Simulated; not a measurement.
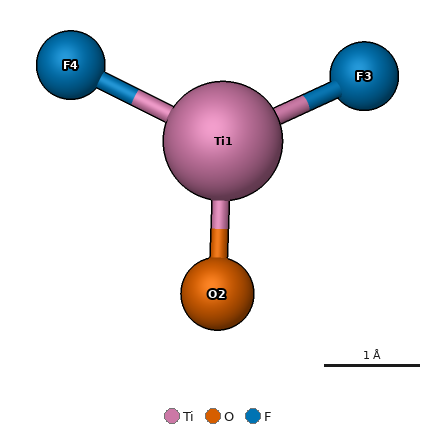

Figure 1. The structure as given in the input (ball-and-stick view, seen at a tilt; atoms are numbered from 1 in the order of the input). Sticks mark near contacts. Bond lengths as drawn: F–Ti 1.80 Å and O–Ti 1.61 Å.

Run report: TiOF₂, geometry relaxation

The run: geometry relaxation of TiOF₂. Method and program: RKS PBE0-D4/def2-TZVP.

Figures and captions count atoms from 1; the log counts them from 0 in places.

Log:
```
Functional definition: PBE0
  name "PBE0"
  cite "Adamo & Barone, J. Chem. Phys. 110, 6158 (1999) doi:10.1063/1.478522"
  cite "Perdew, Burke & Ernzerhof, Phys. Rev. Lett. 77, 3865 (1996) doi:10.1103/PhysRevLett.77.3865"
  parent pbe
  parameter a = 0.25
  parameter kappa = 0.804
  parameter beta = 0.06672455060314922
  exchange = (1 - a)*pbe_x(kappa = kappa, mu = beta*pi^2/3) + a*exact_x
  correlation = pbe_c(beta = beta)
929 factors; their error is unknown
mean field evaluation 1: about -30577.2815 eV, gradient 9.2e1 eV
mean field evaluation 2: about -30222.6137 eV, gradient 4.6e2 eV
mean field evaluation 4: about -30590.7099 eV, gradient 1.5e1 eV
mean field evaluation 8: about -30591.0356 eV, gradient 4.6e-2 eV
mean field evaluation 16: about -30591.1882 eV, gradient 1.0e-4 eV
mean field -30591.18818810 eV, -1124.2054304605 hartree, gradient 2.0e-5 eV, S^2 0.000000; 0 other end points of the search recorded, 0 dependent functions left out
the calculation of the forces begins
reference -30591.18822753 eV, -1124.2054319095 hartree; 24, 24 occupied and 114, 114 virtual orbitals, 929 factors
relax step   1: F+E_penalty+E_count = -30591.24254198 eV  Δ(F+E_penalty+E_count) = +0.000e0 eV  max|allowed force component| = 6.641e-1 eV/Å  Δτ_max = 0.0000 Å  (30 SCF iters, accepted)
these checks for a lower state are left out or cut short: starts, cluster_reference, orbital_swaps, neighbouring_geometries, increment
929 factors; their error is unknown
mean field -30591.21360044 eV, -1124.2063643468 hartree, gradient 9.6e-6 eV, S^2 0.000000; 0 other end points of the search recorded, 0 dependent functions left out
the calculation of the forces begins
reference -30591.21363962 eV, -1124.2063657868 hartree; 24, 24 occupied and 114, 114 virtual orbitals, 929 factors
relax step   2: F+E_penalty+E_count = -30591.26806169 eV  Δ(F+E_penalty+E_count) = -2.552e-2 eV  max|allowed force component| = 2.639e-1 eV/Å  Δτ_max = 0.0613 Å  (41 SCF iters, accepted)
these checks for a lower state are left out or cut short: starts, cluster_reference, orbital_swaps, neighbouring_geometries, increment
929 factors; their error is unknown
mean field evaluation 32: about -30591.2199 eV, gradient 7.5e-4 eV
mean field -30591.21991605 eV, -1124.2065964412 hartree, gradient 2.5e-5 eV, S^2 0.000000; 0 other end points of the search recorded, 0 dependent functions left out
the calculation of the forces begins
reference -30591.21995505 eV, -1124.2065978746 hartree; 24, 24 occupied and 114, 114 virtual orbitals, 929 factors
relax step   3: F+E_penalty+E_count = -30591.27438246 eV  Δ(F+E_penalty+E_count) = -6.321e-3 eV  max|allowed force component| = 2.208e-2 eV/Å  Δτ_max = 0.0806 Å  (38 SCF iters, accepted)
these checks for a lower state are left out or cut short: starts, cluster_reference, orbital_swaps, neighbouring_geometries, increment
929 factors; their error is unknown
mean field -30591.22021746 eV, -1124.2066075180 hartree, gradient 1.7e-5 eV, S^2 0.000000; 0 other end points of the search recorded, 0 dependent functions left out
the calculation of the forces begins
reference -30591.22025646 eV, -1124.2066089512 hartree; 24, 24 occupied and 114, 114 virtual orbitals, 929 factors
relax step   4: F+E_penalty+E_count = -30591.27464305 eV  Δ(F+E_penalty+E_count) = -2.606e-4 eV  max|allowed force component| = 1.195e-2 eV/Å  Δτ_max = 0.0226 Å  (33 SCF iters, accepted)
these checks for a lower state are left out or cut short: starts, cluster_reference, orbital_swaps, neighbouring_geometries, increment
929 factors; their error is unknown
mean field -30591.22025267 eV, -1124.2066088118 hartree, gradient 8.7e-6 eV, S^2 0.000000; 0 other end points of the search recorded, 0 dependent functions left out
the calculation of the forces begins
reference -30591.22029167 eV, -1124.2066102449 hartree; 24, 24 occupied and 114, 114 virtual orbitals, 929 factors
relax step   5: F+E_penalty+E_count = -30591.27467134 eV  Δ(F+E_penalty+E_count) = -2.829e-5 eV  max|allowed force component| = 1.200e-3 eV/Å  Δτ_max = 0.0078 Å  (34 SCF iters, accepted)
929 factors; their error is unknown
mean field evaluation 64: about -30591.2203 eV, gradient 2.3e-3 eV
```

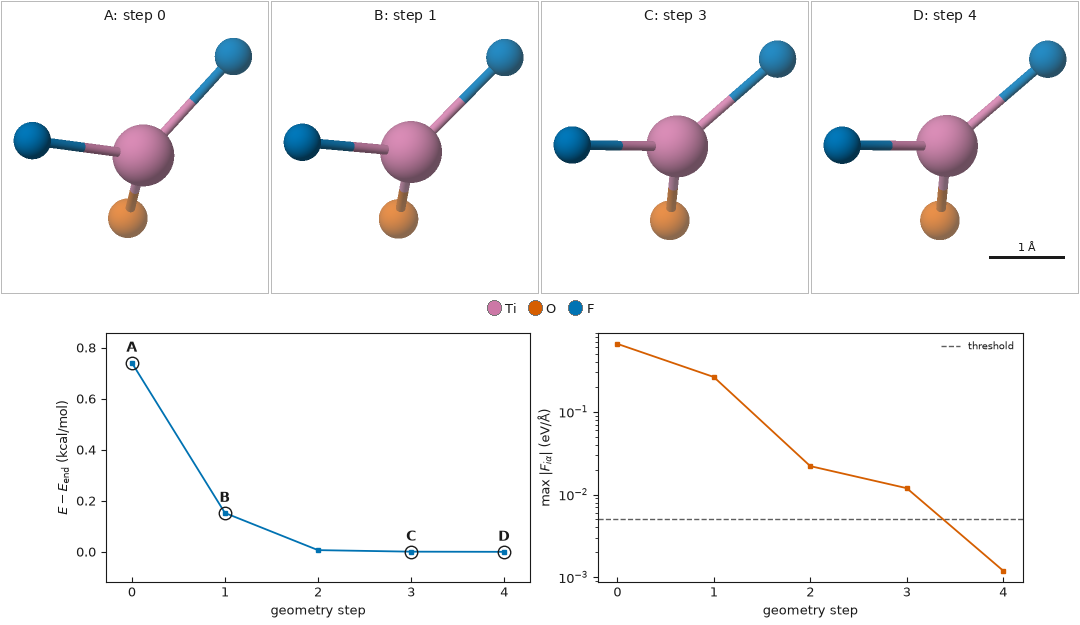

Figure 2. Frames of the relaxation (ball-and-stick view, seen at a tilt) above the curves, on which the letters mark them (the first geometry is step 0 here and step 1 in the log).

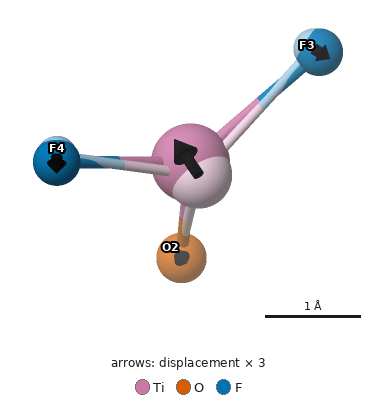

Figure 3. Start (faint) and end (solid) with the displacements as black arrows, magnified 3 times (ball-and-stick view, seen at a tilt). The two geometries are laid on each other by the best rigid fit. The energy falls by 0.74 kcal/mol in 4 geometry steps. Largest force component: 0.66 eV/Å at the start, 0.0012 eV/Å at the end. The largest move after the best rigid fit is that of Ti1, 0.17 Å. Largest moves by element: Ti 0.17 Å, F 0.07 Å, O 0.06 Å. Among the contacts that change: Ti1–O2 1.608 → 1.592 Å, Ti1–F3 1.803 → 1.788 Å. Among the angles that change: F3–Ti1–F4 121.0° → 127.5°. (Atoms are counted from 1 in the order of the input.)

```
mean field -30591.22025267 eV, -1124.2066088118 hartree, gradient 1.6e-5 eV, S^2 0.000000; 1 other end points of the search recorded, 0 dependent functions left out
the calculation of the forces begins
reference -30591.22029167 eV, -1124.2066102449 hartree; 24, 24 occupied and 114, 114 virtual orbitals, 929 factors
Total energy: -30591.27471033 eV, -1124.2086100940 hartree
Atom 0 at    -1.014632    -0.622772    -0.458303 Å, force     0.000279    -0.001200    -0.001007 eV/Å
Atom 1 at    -0.108166    -1.618586    -1.307222 Å, force    -0.000771     0.001120     0.000958 eV/Å
Atom 2 at    -1.632770     0.807083    -1.336579 Å, force     0.000225     0.000363    -0.000367 eV/Å
Atom 3 at    -1.518799    -1.211672     1.153206 Å, force     0.000266    -0.000282     0.000417 eV/Å
Dipole moment:    -0.005237     0.223667     0.181594 e Å
```

Trajectory as extended XYZ (Å, eV, eV/Å), 5 frames, from step=1 to step=5:
```
4
Properties=species:S:1:pos:R:3:forces:R:3 step=1 energy=-30591.24254
Ti   -0.8656   -0.5523   -0.4080   -0.2355  -0.4881  -0.3855
O    -0.1451   -1.6524   -1.3329   -0.3738   0.6641   0.5557
F    -1.6876    0.7668   -1.3219    0.3211  -0.3787   0.2734
F    -1.5761   -1.2081    1.1139    0.2882   0.2026  -0.4436
4
Properties=species:S:1:pos:R:3:forces:R:3 step=2 energy=-30591.26806
Ti   -0.9192   -0.5765   -0.4252   -0.0403  -0.1847  -0.1481
O    -0.1328   -1.6397   -1.3232   -0.1739   0.2639   0.2220
F    -1.6673    0.7795   -1.3266    0.1125  -0.1346   0.0803
F    -1.5550   -1.2092    1.1261    0.1017   0.0554  -0.1541
4
Properties=species:S:1:pos:R:3:forces:R:3 step=3 energy=-30591.27438
Ti   -0.9883   -0.6103   -0.4494    0.0064  -0.0098  -0.0082
O    -0.1147   -1.6246   -1.3118   -0.0082   0.0102   0.0086
F    -1.6424    0.7987   -1.3324    0.0000   0.0175  -0.0221
F    -1.5290   -1.2098    1.1447    0.0019  -0.0179   0.0217
4
Properties=species:S:1:pos:R:3:forces:R:3 step=4 energy=-30591.27464
Ti   -1.0079   -0.6196   -0.4560    0.0071  -0.0098  -0.0083
O    -0.1096   -1.6204   -1.3086   -0.0105   0.0120   0.0101
F    -1.6354    0.8051   -1.3355    0.0015   0.0020  -0.0047
F    -1.5215   -1.2111    1.1512    0.0018  -0.0041   0.0028
4
Properties=species:S:1:pos:R:3:forces:R:3 step=5 energy=-30591.27467
Ti   -1.0146   -0.6228   -0.4583    0.0003  -0.0012  -0.0010
O    -0.1082   -1.6186   -1.3072   -0.0008   0.0011   0.0010
F    -1.6328    0.8071   -1.3366    0.0002   0.0004  -0.0004
F    -1.5188   -1.2117    1.1532    0.0003  -0.0003   0.0004
```

The run was set up as follows.

Input:
```yaml
crystal:
  periodic: [false, false, false]
  atoms:
    - {symbol: Ti, position_ang: [-0.865624, -0.552315, -0.407985]}
    - {symbol: O, position_ang: [-0.145120, -1.652368, -1.332933]}
    - {symbol: F, position_ang: [-1.687558, 0.766841, -1.321874]}
    - {symbol: F, position_ang: [-1.576065, -1.208105, 1.113893]}
basis:
  gaussian: {orbitals: def2-TZVP}
hamiltonian: {xc: pbe0, dispersion: d4}
relax: {f_tol: 0.005, max_steps: 200}
```

Command:
```bash
dft run in.yaml --threads 8 --pin off --events-out ev --progress --plain --max-ram 19148MiB
```

Results in brief:

```tsv
quantity	value
outcome	converged
total energy	−30591.2747 eV
mean-field energy	−30591.2203 eV
dispersion energy	−0.0544 eV
SCF solution under orbital rotations	stable
largest force (length of the vector) at the end	0.002 eV/Å
dipole moment	1.38 D
hardware	8 threads of AMD EPYC, 31 GiB of memory available, shared host
wall time	2.1 s (CPU time 13 s)
peak memory	0.47 GiB
```
